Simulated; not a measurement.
## Run report: W$_{2}$N$_{3}$, single-point calculation

- system: W$_{2}$N$_{3}$ (Cm, 10 atoms in the cell)
- method: DFT PBE, scalar-relativistic, plane waves, PAW, no spin polarisation

The structure derives from a Materials Project entry. Figures and captions count atoms from 1; the log counts them from 0 in places.

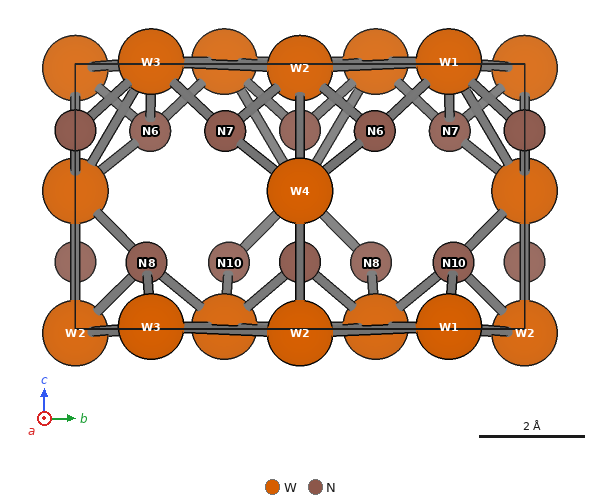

Fig. 1: The input geometry (ball-and-stick view of the cell 2 times as large as that of the calculation, set on its symmetry axes, along the a axis; atoms are numbered from 1 in the order of the input). Near neighbours in the crystal (not all of them lie inside the picture): W has 6 N at 2.09 to 2.13 Å and 7 W at 2.86 to 2.99 Å; W has 6 N at 2.07 to 2.09 Å and 8 W at 2.73 to 2.93 Å; W has 6 N at 1.98 to 2.11 Å and 4 W at 2.73 to 2.99 Å; N has 4 W at 1.98 to 2.13 Å.

## The input
```yaml
crystal:
  lattice:
    - [2.5016804927, -4.3058397411, 0.0]
    - [2.5016804927, 4.3058397411, 0.0]
    - [-1.6846897359, 0.0, 5.0804825965]
  atoms:
    - { symbol: W, position: [0.00637629, 0.6693099, 0.0090724] }
    - { symbol: W, position: [0.3225142, 0.3225142, 0.98428515] }
    - { symbol: W, position: [0.6693099, 0.00637629, 0.0090724] }
    - { symbol: W, position: [0.508161, 0.508161, 0.52139123] }
    - { symbol: "N", position: [0.90618621, 0.90618621, 0.74986495] }
    - { symbol: "N", position: [0.25501403, 0.58801598, 0.74713123] }
    - { symbol: "N", position: [0.58801598, 0.25501403, 0.74713123] }
    - { symbol: "N", position: [0.41956254, 0.73587042, 0.25056135] }
    - { symbol: "N", position: [0.09632643, 0.09632643, 0.25292869] }
    - { symbol: "N", position: [0.73587042, 0.41956254, 0.25056135] }
basis:
  ecutwfc: 500
  fft_grid_basis: typed
kpoints:
  mp_grid: { grid: [6, 6, 6] }
hamiltonian:
  xc: pbe
  pseudopotentials: { kind: paw }
scf:
  occupations: { method: gaussian, width: 0.05 }
  n_extra_bands: 10
output:
  forces: true
  stress: false
  eigenvalues: true
  bader: false
  write_density: false
  volumetric_format: npy
  band_densities:
    - { e_range: [-0.25, 0.25] }
    - { e_range: [-1.2, 0.0] }
    - { e_range: [0.0, 1.2] }
    - { e_range: [-9.16, -6.09] }
    - { e_range: [-6.09, -3.05] }
    - { e_range: [-17.98, -14.59] }
  dos:
    e_range: [-30, 8]
    de: 0.02
    method: { smearing: { sigma: 0.03, scheme: gaussian } }
    projected: { site_lists: { "N": ["N"], W: [W] } }
checkpoint:
  read: start.run
  write: ck
  compress: false
  write_wavefunctions: false
  write_every: 100000
```

Launch command:
```bash
dft run input.yaml --threads 2 --pin off --max-ram 4096MiB --backend cpu --events-out ev --progress --plain --runs-dir out
```

## What the program printed
```
scf.n_extra_bands = 10 over 43 filled bands (N_el = 86.0): the run solves 53 bands
Engine: dft, x86_64-unknown-linux-gnu
Pseudopotentials: kind: paw
Pseudopotential: W, paw, valence charge 14, recommended cutoff 420 eV (normal), W.paw
Pseudopotential: N, paw, valence charge 5, recommended cutoff 420 eV (normal), N.paw
Functional definition: PBE
  parameter kappa = 0.804
  parameter beta = 0.06672455060314922
  exchange = pbe_x(kappa = kappa, mu = beta*pi^2/3)
  correlation = pbe_c(beta = beta)
Crystal: 10 atoms, lattice volume = 109.452 Å³
Basis set: ecut = 500 eV, 2753 PW (Γ), exchange–correlation on 80×80×80 points (8 copies of the dense FFT grid, shifted against one another)
Bands: 53, of which v1, the nominal top of the filled ones, is band 43 counted from 1 (42 counted from 0)
Symmetry: 2 space group operations
Space group: Cm (ITA 8), of the structure as read, at distance tolerance 4.8e-5 Å
k-points: 68 of 216 (time reversal used)
Non-local potential: W, projectors of the file, l = 0: 3, l = 1: 2, l = 2: 2, l = 3: 1
Non-local potential: N, projectors of the file, l = 0: 2, l = 1: 2, l = 2: 1
PAW form: soft (Blöchl's): semilocal exchange-correlation on the pseudo side does not see the compensation charge
PAW one-centre angular grid: W, 590 points (default); XC on 64 Gauss nodes
PAW one-centre angular grid: N, 110 points (default); XC on 64 Gauss nodes
Initial density: read from a saved state, or passed on in memory by an earlier SCF of this step, an earlier step, the calling program or the single point that the run made first
Stability of the state it starts from, as read at its close in the unpolarized treatment: not read negative (Ritz values of 1 − χ₀K, real part plus size of imaginary part, from 1.0 to 1.2, by its mixing steps under the symmetry group of the SCF that read it)
Initial wavefunctions: pseudopotential atomic-orbital guess
Functional: x = pbe(κ = 0.804, μ = 0.2195149727645171), c = pbe(β = 0.06672455060314922)
iter 1 solved again at ethr=8.39e-8 eV; its pass at ethr=3.10e-3 eV (dr2=7.21e-5 eV) is discarded
SCF iter   1: F=—  HF=-43847.795884 eV  |F-HF|=—  |Δ(HF+E_count)|=         —  Δρ=6.56e-6  dr2=6.59e-8  ethr=8.39e-8  ⟨swp⟩=4.4  Hψ=26479  notcnv=0
preconditioner: auto → Resta (q_TF=auto, 2.621 Å⁻¹)  ε∞=8.3  [insulator: Δε(μ)=0.269 eV  Ē_g=9.664 eV  σ=0.050 eV  W_gap=0.64  n_scr=32 (ndim 8)  ℏωp=26.1 eV  f_vac=0.027  D(μ)=0.74/eV (n_scr^D=0)  ε∞_Penn≈8.3]
SCF iter   2: F=-43847.795884 eV  HF=-43847.795884 eV  |F-HF|=5.89e-9  |Δ(HF+E_count)|=   4.81e-8  Δρ=2.41e-6  dr2=7.98e-9  ethr=7.67e-11  ⟨swp⟩=10.8  Hψ=18571  notcnv=0
SCF 1 converged in 2 iterations: F = -43847.795884 eV  dr2 = 7.98e-9
  greatest PAW one-centre occupation: 1.000 electrons in one spin orbital (limit 2), on the W atom at site 3 (counted from 0), in its partial waves of l = 0
SCF converged after 2 iterations
Free energy (F): -43847.795884 eV
Harris-Foulkes:  -43847.795884 eV  (|F-HF|=5.89e-9)
Internal energy: -43847.794962 eV  (E = F + TS)
E sigma→0 (E₀):  -43847.795423 eV
Entropy (-TS):   -0.000921 eV (-0.092 meV/atom)
Fermi energy:    16.879091 eV
--- Per-component energies (eV) ---
  E_band       = -500.088388
  E_kinetic    = 2587.097164
  E_local      = -4848.618923  (includes V_loc(G=0)·N_el)
  E_nonlocal   = 269.488556
  E_hartree    = 1759.131428
  E_xc         = -1429.722510
  E_vxc        = -1415.221120  (∫ρ·V_xc dr)
  E_paw        = -35010.530271  (= ΣΔE_a)
  E_vpaw       = -611.096404  (= ΣTr[D̂ρ^β])
  E_aug_tail   = -0.000058  (compensation charges beyond the density's cutoff)
  E_ewald      = -7174.640348
  E_smearing   = -0.000921  (= −TS)
  E_closure    = -0.000000  (closes the sum)
  Σ components = -43847.795884   (vs F -43847.795884, Δ=0.00e0)
--- Forces (eV/Å), atoms counted from 1 ---
  atom   1  W      0.00013807     0.01020642    -0.10148747
  atom   2  W      0.02263782     0.00000000    -0.12547803
  atom   3  W      0.00013807    -0.01020642    -0.10148747
  atom   4  W     -0.02317870     0.00000000     0.13105473
  atom   5  N      0.18193943     0.00000000     0.04490411
  atom   6  N     -0.09038778     0.18268418     0.04084923
  atom   7  N     -0.09038778    -0.18268418     0.04084923
  atom   8  N      0.02630450     0.03085584     0.02218530
  atom   9  N     -0.05351821     0.00000000     0.02646795
  atom  10  N      0.02630450    -0.03085584     0.02218530
  max |Σ_I F_I| component: 4.29e-5 eV/Å
--- Band table (eV; the first three rows and the last of 68) ---
  k-point 0: bands = ["-59.3142", "-58.3024", "-58.2398", "-58.1857", "-23.8313", "-23.5029", "-23.4924", "-22.8871", "-22.8616", "-22.7802", "-22.7582", "-22.5972", "-22.4677", "-22.4491", "-22.1945", "-22.1731", "-1.0722", "1.1531", "1.2370", "1.9298", "1.9916", "2.2565", "7.7412", "8.7780", "9.1467", "9.2574", "10.0597", "10.2629", "11.0170", "11.2001", "11.2629", "11.8667", "11.9290", "12.0908", "12.1605", "13.2590", "13.3419", "13.5593", "13.9117", "14.7910", "15.5346", "15.5869", "15.8244", "17.3005", "17.5896", "18.1538", "18.3225", "19.0984", "19.2447", "19.2978", "19.4939", "19.6187", "20.9357"]
  k-point 1: bands = ["-59.3141", "-58.3025", "-58.2398", "-58.1858", "-23.8117", "-23.5049", "-23.4905", "-22.8846", "-22.8636", "-22.7807", "-22.7606", "-22.6182", "-22.4679", "-22.4490", "-22.1942", "-22.1731", "-0.9419", "1.1815", "1.1992", "1.9434", "1.9782", "1.9942", "8.0703", "8.6689", "9.1620", "9.6025", "10.0942", "10.2554", "10.6482", "10.7168", "11.5018", "11.8565", "12.1149", "12.2902", "12.4090", "13.1076", "13.2811", "13.6050", "13.8965", "13.9735", "15.5645", "15.7384", "16.2445", "17.2913", "17.4673", "18.1816", "18.3172", "18.9412", "19.0600", "19.0823", "19.7244", "19.7608", "21.0747"]
  k-point 2: bands = ["-59.3138", "-58.3026", "-58.2398", "-58.1859", "-23.7697", "-23.5097", "-23.4865", "-22.8798", "-22.8676", "-22.7814", "-22.7671", "-22.6598", "-22.4688", "-22.4487", "-22.1937", "-22.1731", "-0.6088", "1.1296", "1.2421", "1.4099", "1.9478", "1.9902", "8.5008", "9.0186", "9.1440", "9.8236", "9.8423", "10.2854", "10.4348", "10.8698", "11.6111", "11.7395", "12.0883", "12.2832", "12.7382", "12.9069", "13.0282", "13.2704", "13.6213", "13.8757", "15.5865", "15.7269", "16.9156", "17.1309", "17.3721", "18.1168", "18.3053", "18.6297", "18.7829", "18.8329", "20.0041", "20.0182", "21.0828"]
  k-point 67: bands = ["-59.3137", "-58.2751", "-58.2568", "-58.1969", "-23.7550", "-23.5160", "-23.4889", "-23.0811", "-22.7395", "-22.7202", "-22.6081", "-22.5424", "-22.4675", "-22.3728", "-22.3683", "-22.3547", "0.5439", "0.6911", "1.0411", "1.1681", "1.6988", "1.7677", "8.4557", "9.1761", "9.8226", "9.8849", "10.0029", "10.3062", "10.7669", "10.9802", "11.2605", "11.6346", "11.6455", "11.7871", "11.8542", "13.1678", "13.2584", "13.5161", "13.8446", "13.8715", "14.7888", "14.9871", "15.2069", "17.7030", "17.9192", "18.2673", "19.2127", "19.6166", "19.8909", "20.0124", "20.0790", "20.1686", "20.4332"]
--- Band densities, each state counted as filled ---
  window                                       electrons  max residual (eV)  cut levels
  e_range: [-0.25, 0.25]                        0.379630             3.4e-4           0
  e_range: [-1.2, 0]                            0.620370             2.0e-6           0
  e_range: [0, 1.2]                             4.194444             4.9e-4           0
  e_range: [-9.16, -6.09]                      13.851852             2.2e-6           0
  e_range: [-6.09, -3.05]                      19.453704             2.3e-6           0
  e_range: [-17.98, -14.59]                    12.000000             2.3e-6           0
```

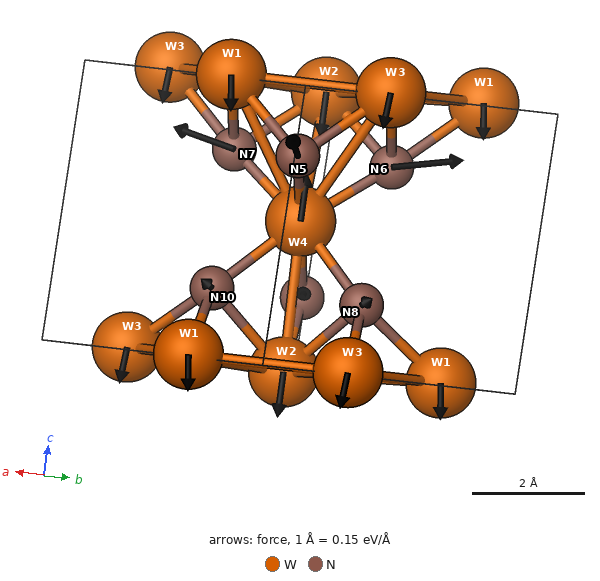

Fig. 2: Forces on the atoms as black arrows (ball-and-stick view of the cell of the calculation, seen at an oblique angle; atoms are numbered from 1 in the order of the input). The largest act on N6, N7 (0.21 eV/Å); N5 (0.19 eV/Å); W2, W4 (0.13 eV/Å); W1, W3 (0.10 eV/Å). The geometry is not a stationary point of this energy.

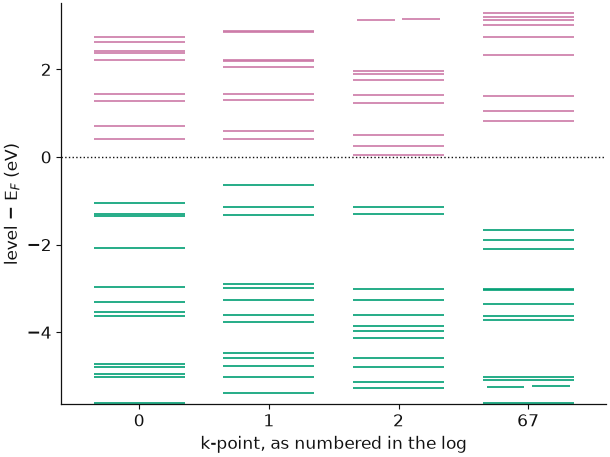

Fig. 3: Kohn–Sham levels near the Fermi level (dotted) at the few k-points that the log prints; levels within 0.02 eV of each other stand side by side. The system is metallic on the full mesh.

## Summary

| quantity | value |
| --- | --- |
| outcome | converged |
| space group (tolerance 0.01 Å) | Cm (8) |
| electrons treated | 86 |
| free energy | −43847.7959 eV |
| Fermi energy | 16.879 eV |
| gap on the k-point mesh | none (metallic) |
| largest force (length of the vector) | 0.208 eV/Å |
| hardware | 2 threads of AMD EPYC (Zen 3), 32 GiB of memory available, shared host |
| wall time | 22 s (CPU time 44 s) |
| peak memory | 0.66 GiB |

Spin–orbit coupling is left out, which matters for W.
